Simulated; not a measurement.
VSe2: single-point calculation (part 1 of 2)

- system: VSe2 (6 atoms in the cell)
- method: DFT PBE+U+D3(BJ), scalar-relativistic, plane waves, PAW, Ueff = 3.25 eV on V d, spin-polarised

The structure derives from an entry of the Crystallography Open Database. Figures and captions count atoms from 1; the log counts them from 0 in places.

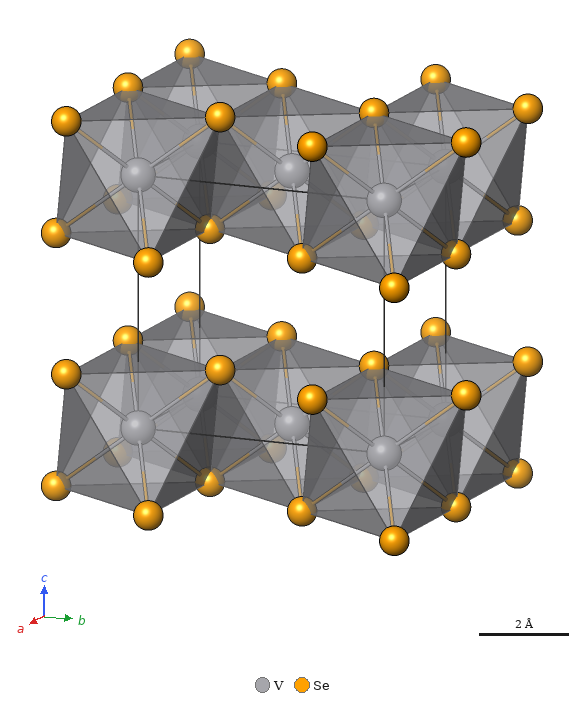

The input geometry (polyhedral view of the cell of the calculation, seen at an oblique angle; polyhedra are completed across the faces of the cell).

Results in brief:

- outcome: converged
- space group (tolerance 0.01 Å): P-3m1 (164)
- electrons treated: 90
- free energy: −27701.7899 eV
- Fermi energy: 9.766 eV
- gap on the k-point mesh: none (metallic)
- net moment of the cell: 2.85 μB
- integrated absolute moment: 5.01 μB
- pressure: −0.23 GPa
- largest force (length of the vector): 0.065 eV/Å
- hardware: 4 threads of Arm Neoverse V1, 24 GiB of memory available, shared host
- wall time: 46 s (CPU time 3 min)
- peak memory: 1.1 GiB

The input:
```yaml
crystal:
  lattice:
    - [3.4887975525, 0.0, 0.0]
    - [0.0, 6.0427746182, 0.0]
    - [0.0, 0.0, 5.8662415495]
  atoms:
    - { symbol: V, position: [0.0, 0.0, 0.0], spin: 1.0 }
    - { symbol: Se, position: [0.0, 0.3333333333, 0.2623519195] }
    - { symbol: Se, position: [0.5, 0.1666666667, 0.7376480805] }
    - { symbol: V, position: [0.5, 0.5, 0.0], spin: 1.0 }
    - { symbol: Se, position: [0.5, 0.8333333333, 0.2623519195] }
    - { symbol: Se, position: [1.0, 0.6666666667, 0.7376480805] }
basis:
  ecutwfc: 420
  ecutrho_ratio: 4
kpoints:
  mp_grid: { grid: [4, 3, 3] }
hamiltonian:
  xc: pbe
  hubbard: { sites: [{ species: V, l: d, u_eff: 3.25 }] }
  dispersion: d3bj
scf:
  occupations: { method: gaussian, width: 0.05 }
output:
  forces: true
  stress: true
  eigenvalues: true
  populations: true
  hubbard: { sites: [{ species: V, l: d }] }
magnetization:
  spin_polarized: true
```

Run as:
```bash
dft run input.yaml --threads 4 --pin off --max-ram 10240MiB --backend cpu --events-out ev --progress --plain --runs-dir out
```

Log:
```
V: projections on atomic orbitals take those of the free atom [Ne] 3s2 3p6 3d3 4s2, of charge +0.00 (hamiltonian.pseudopotentials.projection_atoms); the dataset's partial waves leave at most 5.8e-7 of an orbital's norm unspanned inside its sphere
Se: projections on atomic orbitals take those of the free atom [Ar] 3d10 4s2 4p4, of charge +0.00 (hamiltonian.pseudopotentials.projection_atoms); the dataset's partial waves leave at most 2.3e-6 of an orbital's norm unspanned inside its sphere
Engine: dft, aarch64-unknown-linux-gnu
Pseudopotentials: kind: paw
Pseudopotential: V, paw, valence charge 13, recommended cutoff 420 eV (normal), V.paw
Pseudopotential: Se, paw, valence charge 16, recommended cutoff 420 eV (normal), Se.paw
Functional definition: PBE
  parameter kappa = 0.804
  parameter beta = 0.06672455060314922
  exchange = pbe_x(kappa = kappa, mu = beta*pi^2/3)
  correlation = pbe_c(beta = beta)
Crystal: 6 atoms, lattice volume = 123.672 Å³
Basis set: ecut = 420 eV, 2425 PW (Γ), exchange–correlation on 48×90×80 points (8 copies of the dense FFT grid, shifted against one another)
Bands: 56, of which v1, the nominal top of the filled ones, is band 45 counted from 1 (44 counted from 0)
Symmetry: 8 space group operations
Space group: P-3m1 (ITA 164), of the structure as read, at distance tolerance 5.0e-5 Å
Magnetic group: BNS 164.85 (UNI 1315), of the structure as read, at distance tolerance 5.0e-5 Å
k-points: 15 of 36
Non-local potential: V, projectors of the file, l = 0: 3, l = 1: 2, l = 2: 3, l = 3: 1
Non-local potential: Se, projectors of the file, l = 0: 2, l = 1: 2, l = 2: 3, l = 3: 1
PAW form: soft (Blöchl's): semilocal exchange-correlation on the pseudo side does not see the compensation charge
PAW one-centre angular grid: V, 590 points (default); XC on 64 Gauss nodes
PAW one-centre angular grid: Se, 590 points (default); XC on 64 Gauss nodes
Initial density: superposition of atomic densities (chi_scale 0.1, normalization cell, long waves kept (reshape's long-wave potential 0.05 eV rms))
Starting moments: Σ|m| = 2 μB on 2 of 6 sites
Initial wavefunctions: pseudopotential atomic-orbital guess
Functional: x = pbe(κ = 0.804, μ = 0.2195149727645171), c = pbe(β = 0.06672455060314922)
SCF iter   1: F=—  HF=-27704.058732 eV  |F-HF|=—  |Δ(HF+E_count)|=         —  Δρ=9.05e-2 (↑9.05e-2 ↓3.54e-2)  dr2=4.59e1  dr2_m=1.18e0  M=3.055 μB ∫|m|=4.214 μB  β_m=1.00  ethr=3.10e-3  ⟨swp⟩=5.8  Hψ=5481  notcnv=0  defer=4
preconditioner: auto → Kerker (q_TF=auto, 2.588 Å⁻¹)  [metal: Δε(μ)=0.027 eV  Ē_g=7.222 eV  σ=0.050 eV  W_gap=0.29  n_scr=38 (ndim 8)  ℏωp=19.5 eV  f_vac=0.008  D(μ)=6.16/eV (n_scr^D=66)]
spin=Collinear: Kerker preconditioning applied to the charge; magnetization (m = ρ↑ − ρ↓) channel mixes plain (no charge-response kernel on spin).
SCF iter   2: F=—  HF=-27701.984164 eV  |F-HF|=—  |Δ(HF+E_count)|=    2.07e0  Δρ=3.06e-2 (↑3.06e-2 ↓1.88e-2)  dr2=3.83e0  dr2_m=9.57e-2  M=2.423 μB ∫|m|=4.131 μB  β_m=0.30  ethr=3.10e-3  ⟨swp⟩=3.0  Hψ=3047  notcnv=0  defer=108
preconditioner: auto → Resta (q_TF=auto, 2.588 Å⁻¹)  ε∞=6.9  [insulator: Δε(μ)=0.082 eV  Ē_g=7.990 eV  σ=0.050 eV  W_gap=0.61  n_scr=38 (ndim 8)  ℏωp=19.5 eV  f_vac=0.006  D(μ)=4.90/eV (n_scr^D=38)  ε∞_Penn≈6.9]
spin=Collinear: Resta preconditioning applied to the charge; magnetization (m = ρ↑ − ρ↓) channel mixes plain (no charge-response kernel on spin).
SCF iter   3: F=—  HF=-27701.577799 eV  |F-HF|=—  |Δ(HF+E_count)|=   4.06e-1  Δρ=1.51e-2 (↑1.51e-2 ↓1.25e-2)  dr2=2.81e0  dr2_m=2.39e-2  M=2.587 μB ∫|m|=4.564 μB  β_m=1.00  ethr=3.10e-3  ⟨swp⟩=2.1  Hψ=2085  notcnv=0  defer=112
SCF iter   4: F=—  HF=-27701.153121 eV  |F-HF|=—  |Δ(HF+E_count)|=   4.25e-1  Δρ=5.55e-3 (↑4.29e-3 ↓5.55e-3)  dr2=1.07e-1  dr2_m=5.21e-3  M=2.439 μB ∫|m|=4.772 μB  β_m=1.00  ethr=3.10e-3  ⟨swp⟩=2.4  Hψ=2320  notcnv=0  defer=112
SCF iter   5: F=—  HF=-27701.257167 eV  |F-HF|=—  |Δ(HF+E_count)|=   1.04e-1  Δρ=5.25e-3 (↑5.25e-3 ↓2.97e-3)  dr2=3.92e-2  dr2_m=1.01e-2  M=2.513 μB ∫|m|=4.986 μB  β_m=1.00  ethr=1.19e-4  ⟨swp⟩=2.4  Hψ=2305  notcnv=0  defer=107
SCF iter   6: F=—  HF=-27701.345136 eV  |F-HF|=—  |Δ(HF+E_count)|=   8.80e-2  Δρ=2.96e-3 (↑2.96e-3 ↓1.33e-3)  dr2=5.94e-3  dr2_m=2.61e-3  M=2.546 μB ∫|m|=5.062 μB  β_m=1.00  ethr=4.35e-5  ⟨swp⟩=2.3  Hψ=2901  notcnv=0  defer=107
SCF iter   7: F=—  HF=-27701.420056 eV  |F-HF|=—  |Δ(HF+E_count)|=   7.49e-2  Δρ=4.10e-3 (↑4.10e-3 ↓1.00e-3)  dr2=2.51e-2  dr2_m=4.16e-3  M=2.621 μB ∫|m|=5.141 μB  β_m=1.00  ethr=6.60e-6  ⟨swp⟩=2.2  Hψ=2968  notcnv=0  defer=107
SCF iter   8: F=—  HF=-27701.470809 eV  |F-HF|=—  |Δ(HF+E_count)|=   5.08e-2  Δρ=1.48e-3 (↑1.48e-3 ↓4.07e-4)  dr2=2.64e-3  dr2_m=5.90e-4  M=2.622 μB ∫|m|=5.150 μB  β_m=1.00  ethr=6.60e-6  ⟨swp⟩=2.3  Hψ=2892  notcnv=0  defer=111
SCF iter   9: F=—  HF=-27701.510345 eV  |F-HF|=—  |Δ(HF+E_count)|=   3.95e-2  Δρ=1.59e-3 (↑1.59e-3 ↓3.05e-4)  dr2=1.52e-3  dr2_m=5.47e-4  M=2.632 μB ∫|m|=5.152 μB  β_m=0.30  ethr=2.93e-6  ⟨swp⟩=2.1  Hψ=2253  notcnv=0  defer=113
Mixer restart at iter 9: flushing history
spin-set hold released at iteration 9 (site moments contracting): the magnetisation degrees of freedom join the quasi-Newton model from the next iteration; the mixer history was flushed
SCF iter  10: F=—  HF=-27701.538271 eV  |F-HF|=—  |Δ(HF+E_count)|=   2.79e-2  Δρ=1.98e-3 (↑1.98e-3 ↓3.21e-4)  dr2=2.27e-3  dr2_m=9.68e-4  M=2.626 μB ∫|m|=5.141 μB  β_m=0.62  ethr=1.69e-6  ⟨swp⟩=1.9  Hψ=2270  notcnv=0  defer=113
SCF iter  11: F=—  HF=-27701.592202 eV  |F-HF|=—  |Δ(HF+E_count)|=   5.39e-2  Δρ=2.66e-3 (↑2.66e-3 ↓1.05e-3)  dr2=1.63e-2  dr2_m=1.19e-3  M=2.641 μB ∫|m|=5.134 μB  β_m=0.63  ethr=1.69e-6  ⟨swp⟩=2.5  Hψ=3273  notcnv=0  defer=113
SCF iter  12: F=—  HF=-27701.599736 eV  |F-HF|=—  |Δ(HF+E_count)|=   7.53e-3  Δρ=3.13e-3 (↑3.13e-3 ↓4.07e-4)  dr2=1.68e-2  dr2_m=2.63e-3  M=2.577 μB ∫|m|=5.039 μB  β_m=0.82  ethr=1.69e-6  ⟨swp⟩=2.3  Hψ=3272  notcnv=0  defer=113
SCF iter  13: F=—  HF=-27701.606443 eV  |F-HF|=—  |Δ(HF+E_count)|=   6.71e-3  Δρ=2.78e-3 (↑2.78e-3 ↓3.67e-4)  dr2=9.90e-3  dr2_m=2.06e-3  M=2.555 μB ∫|m|=5.012 μB  β_m=0.91  ethr=1.69e-6  ⟨swp⟩=2.0  Hψ=2728  notcnv=0  defer=114
SCF iter  14: F=—  HF=-27701.621528 eV  |F-HF|=—  |Δ(HF+E_count)|=   1.51e-2  Δρ=2.56e-3 (↑2.56e-3 ↓2.76e-4)  dr2=6.63e-3  dr2_m=1.79e-3  M=2.539 μB ∫|m|=4.971 μB  β_m=0.43  ethr=1.69e-6  ⟨swp⟩=2.0  Hψ=3001  notcnv=0  defer=114
SCF iter  15: F=—  HF=-27701.638308 eV  |F-HF|=—  |Δ(HF+E_count)|=   1.68e-2  Δρ=2.34e-3 (↑2.34e-3 ↓1.82e-4)  dr2=3.77e-3  dr2_m=1.60e-3  M=2.545 μB ∫|m|=4.961 μB  β_m=0.66  ethr=1.69e-6  ⟨swp⟩=2.0  Hψ=3011  notcnv=0  defer=114
SCF iter  16: F=—  HF=-27701.658746 eV  |F-HF|=—  |Δ(HF+E_count)|=   2.04e-2  Δρ=3.33e-3 (↑3.33e-3 ↓4.31e-4)  dr2=1.16e-2  dr2_m=3.20e-3  M=2.536 μB ∫|m|=4.971 μB  β_m=0.43  ethr=1.69e-6  ⟨swp⟩=2.2  Hψ=3116  notcnv=0  defer=114
SCF iter  17: F=—  HF=-27701.638070 eV  |F-HF|=—  |Δ(HF+E_count)|=   2.07e-2  Δρ=2.66e-3 (↑2.66e-3 ↓3.85e-4)  dr2=7.61e-3  dr2_m=1.99e-3  M=2.540 μB ∫|m|=4.981 μB  β_m=0.99  ethr=1.69e-6  ⟨swp⟩=2.1  Hψ=3135  notcnv=0  defer=118
SCF iter  18: F=—  HF=-27701.628354 eV  |F-HF|=—  |Δ(HF+E_count)|=   9.72e-3  Δρ=3.53e-3 (↑3.53e-3 ↓7.36e-4)  dr2=1.22e-2  dr2_m=3.86e-3  M=2.542 μB ∫|m|=5.003 μB  β_m=1.00  ethr=1.69e-6  ⟨swp⟩=2.0  Hψ=3095  notcnv=0  defer=118
SCF iter  19: F=—  HF=-27701.653412 eV  |F-HF|=—  |Δ(HF+E_count)|=   2.51e-2  Δρ=3.73e-3 (↑3.73e-3 ↓5.42e-4)  dr2=1.62e-2  dr2_m=3.99e-3  M=2.535 μB ∫|m|=4.975 μB  β_m=0.71  ethr=1.69e-6  ⟨swp⟩=2.0  Hψ=3105  notcnv=0  defer=120
SCF iter  20: F=—  HF=-27701.669716 eV  |F-HF|=—  |Δ(HF+E_count)|=   1.63e-2  Δρ=2.37e-3 (↑2.37e-3 ↓2.77e-4)  dr2=2.71e-3  dr2_m=1.72e-3  M=2.548 μB ∫|m|=4.923 μB  β_m=0.28  ethr=1.69e-6  ⟨swp⟩=2.1  Hψ=3194  notcnv=0  defer=120
SCF iter  21: F=—  HF=-27701.655709 eV  |F-HF|=—  |Δ(HF+E_count)|=   1.40e-2  Δρ=2.92e-3 (↑2.92e-3 ↓6.88e-4)  dr2=6.90e-3  dr2_m=2.63e-3  M=2.541 μB ∫|m|=4.908 μB  β_m=0.42  ethr=1.69e-6  ⟨swp⟩=2.1  Hψ=3010  notcnv=0  defer=120
SCF iter  22: F=—  HF=-27701.700344 eV  |F-HF|=—  |Δ(HF+E_count)|=   4.46e-2  Δρ=2.90e-3 (↑2.90e-3 ↓3.26e-4)  dr2=4.13e-3  dr2_m=2.50e-3  M=2.628 μB ∫|m|=4.959 μB  β_m=0.85  ethr=1.69e-6  ⟨swp⟩=2.4  Hψ=3232  notcnv=0  defer=121
SCF iter  23: F=—  HF=-27701.667351 eV  |F-HF|=—  |Δ(HF+E_count)|=   3.30e-2  Δρ=2.87e-3 (↑2.87e-3 ↓2.95e-4)  dr2=6.22e-3  dr2_m=2.32e-3  M=2.537 μB ∫|m|=4.944 μB  β_m=0.93  ethr=1.69e-6  ⟨swp⟩=2.2  Hψ=3188  notcnv=0  defer=121
SCF iter  24: F=—  HF=-27701.672725 eV  |F-HF|=—  |Δ(HF+E_count)|=   5.37e-3  Δρ=2.89e-3 (↑2.89e-3 ↓3.22e-4)  dr2=4.72e-3  dr2_m=2.48e-3  M=2.562 μB ∫|m|=4.967 μB  β_m=0.96  ethr=1.69e-6  ⟨swp⟩=2.1  Hψ=2536  notcnv=0  defer=119
SCF iter  25: F=—  HF=-27701.665971 eV  |F-HF|=—  |Δ(HF+E_count)|=   6.75e-3  Δρ=2.48e-3 (↑2.48e-3 ↓3.63e-4)  dr2=3.51e-3  dr2_m=1.72e-3  M=2.539 μB ∫|m|=4.918 μB  β_m=0.27  ethr=1.69e-6  ⟨swp⟩=2.1  Hψ=3132  notcnv=0  defer=124
SCF iter  26: F=—  HF=-27701.672661 eV  |F-HF|=—  |Δ(HF+E_count)|=   6.69e-3  Δρ=3.19e-3 (↑3.19e-3 ↓3.66e-4)  dr2=7.74e-3  dr2_m=2.85e-3  M=2.558 μB ∫|m|=4.989 μB  β_m=0.54  ethr=1.69e-6  ⟨swp⟩=2.2  Hψ=3155  notcnv=0  defer=124
SCF iter  27: F=—  HF=-27701.656251 eV  |F-HF|=—  |Δ(HF+E_count)|=   1.64e-2  Δρ=2.79e-3 (↑2.79e-3 ↓7.24e-4)  dr2=5.28e-3  dr2_m=2.61e-3  M=2.522 μB ∫|m|=4.843 μB  β_m=1.00  ethr=1.69e-6  ⟨swp⟩=2.5  Hψ=3359  notcnv=0  defer=120
SCF iter  28: F=—  HF=-27701.691330 eV  |F-HF|=—  |Δ(HF+E_count)|=   3.51e-2  Δρ=3.17e-3 (↑3.17e-3 ↓6.00e-4)  dr2=1.03e-2  dr2_m=3.04e-3  M=2.583 μB ∫|m|=4.886 μB  β_m=0.45  ethr=1.69e-6  ⟨swp⟩=2.2  Hψ=3234  notcnv=0  defer=121
SCF iter  29: F=—  HF=-27701.722260 eV  |F-HF|=—  |Δ(HF+E_count)|=   3.09e-2  Δρ=4.79e-3 (↑4.79e-3 ↓1.46e-3)  dr2=3.13e-2  dr2_m=8.19e-3  M=2.737 μB ∫|m|=4.922 μB  β_m=1.00  ethr=1.69e-6  ⟨swp⟩=2.3  Hψ=3222  notcnv=0  defer=118  recentre
SCF iter  30: F=—  HF=-27701.689218 eV  |F-HF|=—  |Δ(HF+E_count)|=   3.30e-2  Δρ=3.14e-3 (↑3.14e-3 ↓5.85e-4)  dr2=1.13e-2  dr2_m=2.94e-3  M=2.575 μB ∫|m|=4.880 μB  β_m=0.11  ethr=1.69e-6  ⟨swp⟩=2.2  Hψ=3185  notcnv=0  defer=118
SCF iter  31: F=—  HF=-27701.701098 eV  |F-HF|=—  |Δ(HF+E_count)|=   1.19e-2  Δρ=2.98e-3 (↑2.98e-3 ↓5.32e-4)  dr2=5.70e-3  dr2_m=2.79e-3  M=2.635 μB ∫|m|=4.911 μB  β_m=0.10  ethr=1.69e-6  ⟨swp⟩=2.1  Hψ=3222  notcnv=0  defer=114
SCF iter  32: F=—  HF=-27701.725429 eV  |F-HF|=—  |Δ(HF+E_count)|=   2.43e-2  Δρ=3.94e-3 (↑3.94e-3 ↓9.34e-4)  dr2=1.84e-2  dr2_m=4.66e-3  M=2.771 μB ∫|m|=4.957 μB  β_m=0.64  ethr=1.69e-6  ⟨swp⟩=2.3  Hψ=3113  notcnv=0  defer=113
SCF iter  33: F=—  HF=-27701.753682 eV  |F-HF|=—  |Δ(HF+E_count)|=   2.83e-2  Δρ=3.00e-3 (↑3.00e-3 ↓8.38e-4)  dr2=3.02e-3  dr2_m=3.22e-3  M=2.838 μB ∫|m|=5.032 μB  β_m=0.65  ethr=1.69e-6  ⟨swp⟩=3.2  Hψ=3606  notcnv=0  defer=111
SCF iter  34: F=—  HF=-27701.769011 eV  |F-HF|=—  |Δ(HF+E_count)|=   1.53e-2  Δρ=1.98e-3 (↑1.98e-3 ↓3.70e-4)  dr2=2.00e-3  dr2_m=1.29e-3  M=2.834 μB ∫|m|=5.052 μB  β_m=0.59  ethr=1.69e-6  ⟨swp⟩=2.2  Hψ=3306  notcnv=0  defer=114
SCF iter  35: F=—  HF=-27701.780888 eV  |F-HF|=—  |Δ(HF+E_count)|=   1.19e-2  Δρ=1.60e-3 (↑1.60e-3 ↓5.92e-4)  dr2=8.11e-4  dr2_m=9.15e-4  M=2.845 μB ∫|m|=5.059 μB  β_m=0.82  ethr=1.69e-6  ⟨swp⟩=2.6  Hψ=3321  notcnv=0  defer=112
SCF iter  36: F=—  HF=-27701.786714 eV  |F-HF|=—  |Δ(HF+E_count)|=   5.83e-3  Δρ=7.07e-4 (↑7.07e-4 ↓2.58e-4)  dr2=4.58e-4  dr2_m=1.65e-4  M=2.836 μB ∫|m|=5.057 μB  β_m=0.88  ethr=9.01e-7  ⟨swp⟩=2.0  Hψ=3106  notcnv=0  defer=112
SCF iter  37: F=—  HF=-27701.788238 eV  |F-HF|=—  |Δ(HF+E_count)|=   1.52e-3  Δρ=5.11e-4 (↑5.11e-4 ↓1.53e-4)  dr2=2.74e-4  dr2_m=8.19e-5  M=2.838 μB ∫|m|=5.065 μB  β_m=0.86  ethr=5.09e-7  ⟨swp⟩=2.0  Hψ=2929  notcnv=0  defer=112
SCF iter  38: F=—  HF=-27701.787829 eV  |F-HF|=—  |Δ(HF+E_count)|=   4.09e-4  Δρ=1.51e-3 (↑1.51e-3 ↓2.16e-4)  dr2=2.79e-3  dr2_m=7.22e-4  M=2.855 μB ∫|m|=5.065 μB  β_m=0.97  ethr=3.04e-7  ⟨swp⟩=2.7  Hψ=3328  notcnv=0  defer=112  recentre
SCF iter  39: F=—  HF=-27701.789557 eV  |F-HF|=—  |Δ(HF+E_count)|=   1.73e-3  Δρ=4.81e-4 (↑4.81e-4 ↓2.60e-4)  dr2=1.23e-4  dr2_m=1.29e-4  M=2.850 μB ∫|m|=5.067 μB  β_m=0.98  ethr=3.04e-7  ⟨swp⟩=2.1  Hψ=3047  notcnv=0  defer=112
```
